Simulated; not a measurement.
# C₂H₂BrF: molecular dynamics

- system: C₂H₂BrF
- method: RKS r2SCAN/6-31G*

The geometry comes from this level: PBE0-D4/def2-TZVP. Figures and captions count atoms from 1; the log counts them from 0 in places.

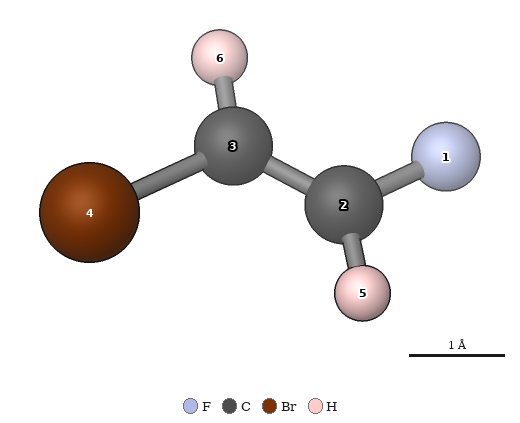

The starting structure (ball-and-stick view, seen at a tilt; atoms are numbered from 1 in the order of the input).

### The input
```yaml
crystal:
  periodic: [false, false, false]
  atoms:
    - {symbol: F, position_ang: [-0.316264, 1.798056, 0.111506]}
    - {symbol: C, position_ang: [0.067703, 0.604913, -0.343120]}
    - {symbol: C, position_ang: [-0.101783, -0.481131, 0.386230]}
    - {symbol: Br, position_ang: [0.432167, -2.160689, -0.239471]}
    - {symbol: H, position_ang: [0.510733, 0.641034, -1.330782]}
    - {symbol: H, position_ang: [-0.550354, -0.466082, 1.369438]}
basis:
  gaussian: {orbitals: "6-31G*"}
hamiltonian: {xc: {name: r2SCAN}}
md: {timestep: 2 fs, n_steps: 20, ensemble: nvt_langevin, temperature: 500, initial_velocities: maxwell_boltzmann, friction: 0.01, seed: 891}
```

Run as:
```bash
dft run in.yaml --threads 2 --pin off --events-out ev --progress --plain --max-ram 4352MiB
```

### Output
```
Functional definition: r2SCAN
  name "r2SCAN"
  cite "Furness, Kaplan, Ning, Perdew & Sun, J. Phys. Chem. Lett. 11, 8208 (2020) doi:10.1021/acs.jpclett.0c02405"
  cite "Furness, Kaplan, Ning, Perdew & Sun, J. Phys. Chem. Lett. 11, 9248 (2020) doi:10.1021/acs.jpclett.0c03077"
  parent r2scan
  parameter k0 = 0.174
  parameter k1 = 0.065
  parameter a1 = 4.9479
  exchange = r2scan_x(k0 = k0, k1 = k1, a1 = a1)
  correlation = r2scan_c
896 factors; their error is unknown
mean field evaluation 1: about -74854.6270 eV, gradient 3.5e1 eV
mean field evaluation 2: about -74852.1248 eV, gradient 4.5e1 eV
mean field evaluation 4: about -74857.3143 eV, gradient 4.0e0 eV
mean field evaluation 8: about -74857.3579 eV, gradient 1.0e-1 eV
mean field evaluation 16: about -74857.3045 eV, gradient 7.9e-5 eV
mean field -74857.30452357 eV, -2750.9552011376 hartree, gradient 1.2e-5 eV, S^2 0.000000; 0 other end points of the search recorded, 0 dependent functions left out
the calculation of the forces begins
reference -74857.30452966 eV, -2750.9552013617 hartree; 29, 29 occupied and 55, 55 virtual orbitals, 896 factors
md step     0: t =     0.00 fs  T =   416.7 K  F+E_penalty+E_count = -74857.30452357 eV  E_kin = 0.323150 eV  (28 SCF iters)
these checks for a lower state are left out or cut short: starts, cluster_reference, orbital_swaps, neighbouring_geometries, increment
896 factors; their error is unknown
mean field -74857.19489122 eV, -2750.9511722233 hartree, gradient 1.2e-5 eV, S^2 0.000000; 0 other end points of the search recorded, 0 dependent functions left out
[... from here on the field's lines of each further geometry are left out, up to the last ...]
md step     1: t =     2.00 fs  T =   380.3 K  F+E_penalty+E_count = -74857.19489122 eV  E_kin = 0.294954 eV  (31 SCF iters)
md step     2: t =     4.00 fs  T =   302.9 K  F+E_penalty+E_count = -74857.13913393 eV  E_kin = 0.234881 eV  (31 SCF iters)
md step     3: t =     6.00 fs  T =   195.8 K  F+E_penalty+E_count = -74857.10559822 eV  E_kin = 0.151835 eV  (31 SCF iters)
md step     4: t =     8.00 fs  T =   157.3 K  F+E_penalty+E_count = -74857.02292804 eV  E_kin = 0.121993 eV  (32 SCF iters)
md step     5: t =    10.00 fs  T =   302.2 K  F+E_penalty+E_count = -74857.17158575 eV  E_kin = 0.234411 eV  (31 SCF iters)
md step     6: t =    12.00 fs  T =   305.5 K  F+E_penalty+E_count = -74857.14097838 eV  E_kin = 0.236964 eV  (30 SCF iters)
md step     7: t =    14.00 fs  T =   372.8 K  F+E_penalty+E_count = -74857.16510555 eV  E_kin = 0.289165 eV  (30 SCF iters)
md step     8: t =    16.00 fs  T =   250.9 K  F+E_penalty+E_count = -74857.12397712 eV  E_kin = 0.194590 eV  (29 SCF iters)
md step     9: t =    18.00 fs  T =   166.1 K  F+E_penalty+E_count = -74857.01332251 eV  E_kin = 0.128857 eV  (30 SCF iters)
md step    10: t =    20.00 fs  T =   241.7 K  F+E_penalty+E_count = -74857.09268538 eV  E_kin = 0.187433 eV  (31 SCF iters)
md step    11: t =    22.00 fs  T =   283.4 K  F+E_penalty+E_count = -74857.04822872 eV  E_kin = 0.219823 eV  (31 SCF iters)
md step    12: t =    24.00 fs  T =   309.0 K  F+E_penalty+E_count = -74857.05856264 eV  E_kin = 0.239622 eV  (31 SCF iters)
md step    13: t =    26.00 fs  T =   349.1 K  F+E_penalty+E_count = -74857.10861401 eV  E_kin = 0.270767 eV  (31 SCF iters)
md step    14: t =    28.00 fs  T =   311.7 K  F+E_penalty+E_count = -74857.07905101 eV  E_kin = 0.241739 eV  (30 SCF iters)
md step    15: t =    30.00 fs  T =   347.0 K  F+E_penalty+E_count = -74857.11697449 eV  E_kin = 0.269096 eV  (31 SCF iters)
md step    16: t =    32.00 fs  T =   253.0 K  F+E_penalty+E_count = -74857.03498146 eV  E_kin = 0.196185 eV  (30 SCF iters)
md step    17: t =    34.00 fs  T =   290.6 K  F+E_penalty+E_count = -74857.05563700 eV  E_kin = 0.225404 eV  (31 SCF iters)
md step    18: t =    36.00 fs  T =   254.4 K  F+E_penalty+E_count = -74857.05498595 eV  E_kin = 0.197303 eV  (46 SCF iters)
md step    19: t =    38.00 fs  T =   436.7 K  F+E_penalty+E_count = -74857.19443328 eV  E_kin = 0.338712 eV  (31 SCF iters)
the calculation of the forces begins
reference -74857.14175520 eV, -2750.9492195105 hartree; 29, 29 occupied and 55, 55 virtual orbitals, 896 factors
896 factors; their error is unknown
mean field evaluation 192: about -74857.1480 eV, gradient 4.1e0 eV
mean field -74857.14174915 eV, -2750.9492192883 hartree, gradient 1.8e-5 eV, S^2 0.000000; 1 other end points of the search recorded, 0 dependent functions left out
the calculation of the forces begins
reference -74857.14175520 eV, -2750.9492195105 hartree; 29, 29 occupied and 55, 55 virtual orbitals, 896 factors
md step    20: t =    40.00 fs  T =   447.8 K  F+E_penalty+E_count = -74857.14174915 eV  E_kin = 0.347323 eV  (49 SCF iters)
```

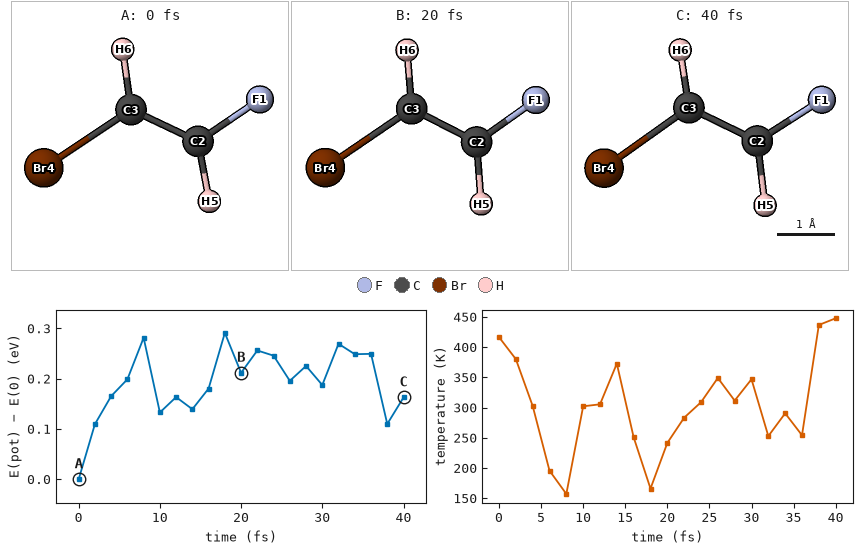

Frames of the molecular dynamics (ball-and-stick, seen on its broad side) above the curves, on which the letters mark them. The trajectory kept here has 21 frames over 40 fs. The temperature starts at 417 K, ranges from 157 to 448 K and averages 320 K over the second half. The potential energy ends 0.163 eV above its first value. After an unweighted best fit of the last frame on the first, the root-mean-square displacement is 0.07 Å.

```
Total energy: -74857.14175520 eV, -2750.9492195105 hartree
Atom 0 at    -0.508147     1.830676    -0.026885 Å, force     0.468088    -0.846517    -0.262048 eV/Å
Atom 1 at     0.016683     0.625631    -0.381906 Å, force     0.502001    -0.263889    -0.751422 eV/Å
Atom 2 at    -0.127293    -0.463678     0.400801 Å, force     0.320159     1.128392    -2.036690 eV/Å
Atom 3 at     0.441842    -2.119790    -0.258090 Å, force     0.291837    -0.440054    -0.029988 eV/Å
Atom 4 at     0.574949     0.601987    -1.387884 Å, force    -0.899069     0.335996     1.665342 eV/Å
Atom 5 at    -0.756890    -0.516889     1.234580 Å, force    -0.683016     0.086072     1.414807 eV/Å
Dipole moment:    -0.021234     0.043524    -0.035445 e Å
```

### Trajectory as extended XYZ (Å, eV, eV/Å), 21 frames, from step=0 to step=20
```
6
Properties=species:S:1:pos:R:3:forces:R:3 step=0 time_fs=0.0 energy=-74857.30452 temperature=416.7
F    -0.3163    1.7981    0.1115   -0.1325   0.4109   0.1574
C     0.0677    0.6049   -0.3431    0.1770   0.2004  -0.4556
C    -0.1018   -0.4811    0.3862   -0.1579  -0.2548   0.4314
Br    0.4322   -2.1607   -0.2395    0.1100  -0.3636  -0.1230
H     0.5107    0.6410   -1.3308    0.0597   0.0219  -0.1389
H    -0.5504   -0.4661    1.3694   -0.0564  -0.0147   0.1288
6
Properties=species:S:1:pos:R:3:forces:R:3 step=1 time_fs=2.0 energy=-74857.19489 temperature=380.3
F    -0.3300    1.7918    0.1080   -0.0089   0.0098   0.1028
C     0.0792    0.5943   -0.3512    0.4690   0.5522  -1.5116
C    -0.1060   -0.4953    0.4005    0.3507   0.6639  -0.9908
Br    0.4344   -2.1564   -0.2386    0.1666  -0.6387  -0.1272
H     0.5342    0.7107   -1.4112   -0.7277  -0.6305   1.9595
H    -0.5666   -0.4746    1.3632   -0.2497   0.0433   0.5673
6
Properties=species:S:1:pos:R:3:forces:R:3 step=2 time_fs=4.0 energy=-74857.13913 temperature=302.9
F    -0.3449    1.7851    0.1044    0.1310  -0.2702   0.0042
C     0.0921    0.5863   -0.3640   -0.2295   0.4252  -0.3509
C    -0.1094   -0.5089    0.4114    0.2244   1.6031  -1.0729
Br    0.4363   -2.1520   -0.2370    0.2429  -0.9455  -0.1658
H     0.5218    0.7492   -1.4194   -0.5267  -0.9287   1.8173
H    -0.5989   -0.4897    1.3862    0.1580   0.1160  -0.2320
6
Properties=species:S:1:pos:R:3:forces:R:3 step=3 time_fs=6.0 energy=-74857.10560 temperature=195.8
F    -0.3583    1.7764    0.1044    0.2387  -0.3200  -0.1095
C     0.1035    0.5831   -0.3775   -1.6653  -0.3833   2.8693
C    -0.1129   -0.5186    0.4176    0.0605   2.3662  -0.9855
Br    0.4377   -2.1482   -0.2353    0.3103  -1.1988  -0.2077
H     0.4902    0.7468   -1.3580    0.5171  -0.6297  -0.6013
H    -0.6231   -0.5010    1.4099    0.5388   0.1656  -0.9652
6
Properties=species:S:1:pos:R:3:forces:R:3 step=4 time_fs=8.0 energy=-74857.02293 temperature=157.3
F    -0.3706    1.7658    0.1056    0.3182  -0.2787  -0.2361
C     0.1071    0.5791   -0.3827   -2.6274  -0.8913   5.1188
C    -0.1175   -0.5219    0.4181    0.3884   2.5990  -1.6212
Br    0.4389   -2.1452   -0.2338    0.3378  -1.3254  -0.2090
H     0.4828    0.7215   -1.3186    1.3215  -0.2242  -2.6143
H    -0.6205   -0.4928    1.3926    0.2616   0.1206  -0.4383
6
Properties=species:S:1:pos:R:3:forces:R:3 step=5 time_fs=10.0 energy=-74857.17159 temperature=302.2
F    -0.3824    1.7540    0.1031    0.3415  -0.1694  -0.2983
C     0.0999    0.5715   -0.3729   -1.1331  -0.1434   1.4707
C    -0.1217   -0.5181    0.4138    0.8877   1.9641  -2.3192
Br    0.4401   -2.1432   -0.2332    0.3298  -1.2989  -0.1813
H     0.5255    0.6862   -1.3778   -0.0061  -0.4173   0.4658
H    -0.6039   -0.4785    1.3552   -0.4199   0.0650   0.8622
6
Properties=species:S:1:pos:R:3:forces:R:3 step=6 time_fs=12.0 energy=-74857.14098 temperature=305.5
F    -0.3929    1.7415    0.0975    0.2860   0.1098  -0.2765
C     0.0884    0.5638   -0.3588    0.1367   0.7896  -1.4508
C    -0.1241   -0.5061    0.4025    0.3922   0.5393  -0.8134
Br    0.4417   -2.1411   -0.2332    0.2956  -1.1515  -0.1374
H     0.5646    0.6369   -1.4230   -0.8633  -0.2704   2.1902
H    -0.6073   -0.4632    1.3553   -0.2472  -0.0167   0.4878
6
Properties=species:S:1:pos:R:3:forces:R:3 step=7 time_fs=14.0 energy=-74857.16511 temperature=372.8
F    -0.4025    1.7283    0.0909    0.1409   0.5970  -0.1907
C     0.0756    0.5585   -0.3498    0.5838   1.5835  -2.3941
C    -0.1254   -0.4910    0.3874   -0.5982  -1.1765   1.7520
Br    0.4438   -2.1393   -0.2329    0.2475  -0.9640  -0.0808
H     0.5656    0.5815   -1.3852   -0.7260   0.1111   1.6284
H    -0.6261   -0.4398    1.3750    0.3520  -0.1512  -0.7148
6
Properties=species:S:1:pos:R:3:forces:R:3 step=8 time_fs=16.0 energy=-74857.12398 temperature=250.9
F    -0.4113    1.7154    0.0838   -0.0519   1.2222  -0.0948
C     0.0645    0.5572   -0.3499   -0.2082   1.6852  -0.5798
C    -0.1281   -0.4792    0.3776   -0.9186  -2.2766   2.7556
Br    0.4453   -2.1372   -0.2326    0.2040  -0.8164  -0.0213
H     0.5364    0.5355   -1.2894    0.5969   0.4668  -1.3012
H    -0.6320   -0.4143    1.3659    0.3778  -0.2812  -0.7585
6
Properties=species:S:1:pos:R:3:forces:R:3 step=9 time_fs=18.0 energy=-74857.01332 temperature=166.1
F    -0.4180    1.7070    0.0746   -0.2738   1.8951   0.0129
C     0.0554    0.5634   -0.3546   -0.6801   0.8601   0.8025
C    -0.1323   -0.4721    0.3781   -0.3374  -2.3197   1.5390
Br    0.4458   -2.1341   -0.2337    0.1730  -0.7129   0.0370
H     0.5385    0.5125   -1.2470    1.3775   0.5834  -2.8850
H    -0.6230   -0.4007    1.3275   -0.2592  -0.3060   0.4935
6
Properties=species:S:1:pos:R:3:forces:R:3 step=10 time_fs=20.0 energy=-74857.09268 temperature=241.7
F    -0.4221    1.7040    0.0636   -0.5457   2.5747   0.1751
C     0.0455    0.5751   -0.3589    1.1874  -0.6810  -1.7639
C    -0.1376   -0.4698    0.3861    0.3362  -1.7056  -0.1494
Br    0.4455   -2.1315   -0.2350    0.1492  -0.6253   0.0866
H     0.5997    0.5118   -1.3087   -0.3657   0.6794   0.2096
H    -0.6323   -0.4058    1.3046   -0.7614  -0.2421   1.4419
6
Properties=species:S:1:pos:R:3:forces:R:3 step=11 time_fs=22.0 energy=-74857.04823 temperature=283.4
F    -0.4260    1.7057    0.0516   -0.7538   3.0616   0.2921
C     0.0386    0.5894   -0.3714    2.0204  -2.3134  -2.1756
C    -0.1408   -0.4717    0.3943   -0.1499  -0.5110   0.1219
Br    0.4445   -2.1291   -0.2358    0.1508  -0.6126   0.1044
H     0.6509    0.5318   -1.3607   -1.2948   0.6056   1.6684
H    -0.6721   -0.4154    1.3395    0.0272  -0.2301  -0.0112
6
Properties=species:S:1:pos:R:3:forces:R:3 step=12 time_fs=24.0 energy=-74857.05856 temperature=309.0
F    -0.4330    1.7141    0.0399   -0.7553   2.9750   0.2672
C     0.0373    0.6013   -0.3916    1.5134  -3.3245  -0.5550
C    -0.1412   -0.4764    0.4025   -0.5063   0.8282   0.0282
Br    0.4426   -2.1264   -0.2373    0.1763  -0.6856   0.1025
H     0.6560    0.5701   -1.3530   -1.0905   0.4102   1.2650
H    -0.7061   -0.4225    1.3735    0.6625  -0.2033  -1.1079
6
Properties=species:S:1:pos:R:3:forces:R:3 step=13 time_fs=26.0 energy=-74857.10861 temperature=349.1
F    -0.4419    1.7283    0.0296   -0.4928   2.1015   0.0676
C     0.0414    0.6015   -0.4134   -0.5968  -2.9351   2.9726
C    -0.1397   -0.4794    0.4104   -0.1842   1.6076  -1.0616
Br    0.4409   -2.1245   -0.2396    0.2060  -0.7797   0.1036
H     0.6140    0.6280   -1.2967    0.5312   0.1241  -1.2197
H    -0.7110   -0.4316    1.3657    0.5367  -0.1184  -0.8625
6
Properties=species:S:1:pos:R:3:forces:R:3 step=14 time_fs=28.0 energy=-74857.07905 temperature=311.7
F    -0.4507    1.7445    0.0207   -0.2145   1.0403  -0.0898
C     0.0428    0.5904   -0.4259   -1.6994  -1.5331   4.4070
C    -0.1379   -0.4744    0.4153    0.7628   1.3767  -2.7489
Br    0.4400   -2.1228   -0.2417    0.2176  -0.7821   0.1236
H     0.5952    0.6957   -1.2832    1.2624  -0.1390  -2.2590
H    -0.6890   -0.4448    1.3267   -0.3289   0.0372   0.5670
6
Properties=species:S:1:pos:R:3:forces:R:3 step=15 time_fs=30.0 energy=-74857.11697 temperature=347.0
F    -0.4601    1.7614    0.0117    0.0039   0.0885  -0.1524
C     0.0378    0.5735   -0.4212    0.0996   1.2040   0.7667
C    -0.1358   -0.4635    0.4119    1.0757   0.2051  -2.8246
Br    0.4390   -2.1211   -0.2434    0.2337  -0.7233   0.1227
H     0.6331    0.7560   -1.3483   -0.6049  -0.9161   0.7514
H    -0.6779   -0.4593    1.3040   -0.8079   0.1418   1.3362
6
Properties=species:S:1:pos:R:3:forces:R:3 step=16 time_fs=32.0 energy=-74857.03498 temperature=253.0
F    -0.4701    1.7786    0.0028    0.2021  -0.6574  -0.1940
C     0.0348    0.5601   -0.4114    0.7311   3.7089  -1.3518
C    -0.1316   -0.4525    0.4002   -0.2093  -1.4022  -0.0223
Br    0.4385   -2.1202   -0.2458    0.2680  -0.6651   0.0810
H     0.6431    0.7785   -1.3752   -1.1511  -1.2620   1.7130
H    -0.7072   -0.4804    1.3251    0.1592   0.2777  -0.2259
6
Properties=species:S:1:pos:R:3:forces:R:3 step=17 time_fs=34.0 energy=-74857.05564 temperature=290.6
F    -0.4811    1.7947   -0.0041    0.3480  -1.0762  -0.2390
C     0.0339    0.5588   -0.4073   -0.0730   4.4024  -0.6728
C    -0.1278   -0.4458    0.3927   -1.1084  -2.2533   1.6113
Br    0.4387   -2.1203   -0.2492    0.2953  -0.5950   0.0414
H     0.6025    0.7583   -1.3310   -0.3045  -0.9324   0.4417
H    -0.7436   -0.5062    1.3352    0.8426   0.4545  -1.1826
6
Properties=species:S:1:pos:R:3:forces:R:3 step=18 time_fs=36.0 energy=-74857.05499 temperature=254.4
F    -0.4909    1.8090   -0.0112    0.4725  -1.2522  -0.3132
C     0.0330    0.5710   -0.4072   -1.9005   3.0753   2.5500
C    -0.1264   -0.4483    0.3937   -0.8874  -1.5078   0.7529
Br    0.4399   -2.1202   -0.2528    0.3172  -0.5702   0.0038
H     0.5515    0.7144   -1.2754    1.4041  -0.2122  -2.3586
H    -0.7542   -0.5239    1.3036    0.5941   0.4671  -0.6350
6
Properties=species:S:1:pos:R:3:forces:R:3 step=19 time_fs=38.0 energy=-74857.19443 temperature=436.7
F    -0.4993    1.8209   -0.0182    0.5404  -1.2091  -0.3485
C     0.0262    0.5948   -0.3984   -1.0374   1.6370   1.5525
C    -0.1270   -0.4565    0.3990    0.1434  -0.0687  -1.3765
Br    0.4411   -2.1199   -0.2560    0.3137  -0.5315  -0.0184
H     0.5531    0.6638   -1.3158    0.4810  -0.0808  -0.8029
H    -0.7464   -0.5250    1.2517   -0.4411   0.2530   0.9939
6
Properties=species:S:1:pos:R:3:forces:R:3 step=20 time_fs=40.0 energy=-74857.14175 temperature=447.8
F    -0.5081    1.8307   -0.0269    0.4681  -0.8465  -0.2620
C     0.0167    0.6256   -0.3819    0.5020  -0.2639  -0.7514
C    -0.1273   -0.4637    0.4008    0.3202   1.1284  -2.0367
Br    0.4418   -2.1198   -0.2581    0.2918  -0.4401  -0.0300
H     0.5749    0.6020   -1.3879   -0.8991   0.3360   1.6653
H    -0.7569   -0.5169    1.2346   -0.6830   0.0861   1.4148
```

### Summary

| quantity | value |
| --- | --- |
| outcome | finished |
| mean temperature over the second half | 320 K |
| trajectory | 20 steps, 40 fs |
| ensemble | nvt_langevin |
| temperature in the input | 500 K |
| time step | 2 fs |
| potential energy (last step) | −74857.1418 eV |
| SCF solution under orbital rotations (last step) | stable |
| largest force (length of the vector) (last step) | 2.350 eV/Å |
| dipole moment (last step) | 0.29 D |
| hardware | 2 threads of Arm Neoverse V1, 23 GiB of memory available, shared host |
| wall time | 57 s (CPU time 1.9 min) |
| peak memory | 0.16 GiB |

### Remarks

So short a trajectory is not equilibrated. The logged temperature at the start can lie below the typed one, since it is counted over all degrees of freedom. The mean temperature stays far from the 500 K of the thermostat over the second half: the run isn't equilibrated.
